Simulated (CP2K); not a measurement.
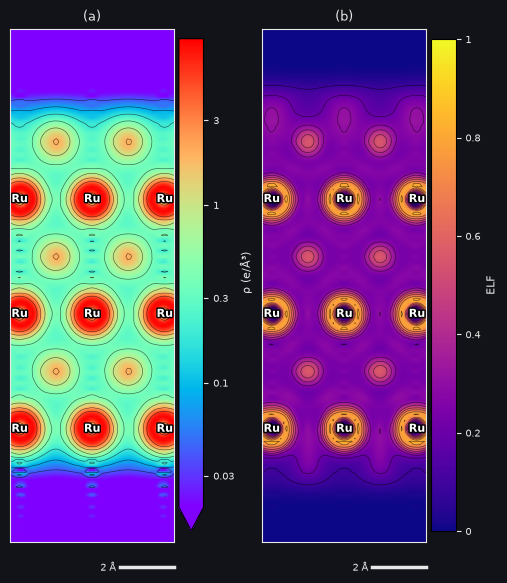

Figure. Ru (slab). (a) valence charge density (pseudo); (b) ELF on the (100) plane of the calculation cell, a cut from vacuum to vacuum.

Not relaxed (largest force 0.6 eV/Å).

Method: Kohn-Sham DFT of a periodic cell, vdW-DF2, GTH-PBE with UZH-DZVP basis in CP2K.

In a pseudopotential calculation such maps are meaningful between the atoms, not at the nuclei.

```cif
data_structure
_symmetry_space_group_name_H-M 'P 1'
_symmetry_Int_Tables_number 1
_cell_length_a 2.7058
_cell_length_b 2.7058
_cell_length_c 25.7048
_cell_angle_alpha 90.000
_cell_angle_beta 90.000
_cell_angle_gamma 120.000
_cell_volume 162.98
loop_
_atom_site_label
_atom_site_type_symbol
_atom_site_fract_x
_atom_site_fract_y
_atom_site_fract_z
_atom_site_occupancy
Ru1 Ru 0.66667 0.33333 0.29177 1
Ru2 Ru 0.33333 0.66667 0.37506 1
Ru3 Ru 0.66667 0.33333 0.45835 1
Ru4 Ru 0.33333 0.66667 0.54165 1
Ru5 Ru 0.66667 0.33333 0.62494 1
Ru6 Ru 0.33333 0.66667 0.70823 1
```

Describe what can be read from this map.

Answer. The section cuts through Ru sites.
Atoms just off the plane (Ru, 0.8 Å away) can leave unmarked features too.
Ru–Ru (2.71 Å): the density is about 0.41 e/Å³ at the midpoint; the ELF is about 0.30 at the midpoint; no localised pair shows between them.
The density dies away to nearly zero in the vacuum.
The features right at Ru lie inside the core regions, where the map follows smoothed inner orbitals and isn't to be read closely.

Run time: the CP2K run behind this took 5.8 min of wall time on 2 threads of Arm Neoverse N1. Launch command: `OMP_NUM_THREADS=2 cp2k.psmp -i ru_workfunction.inp -o ru_workfunction.out`. The host was shared with other jobs, which can slow a run.
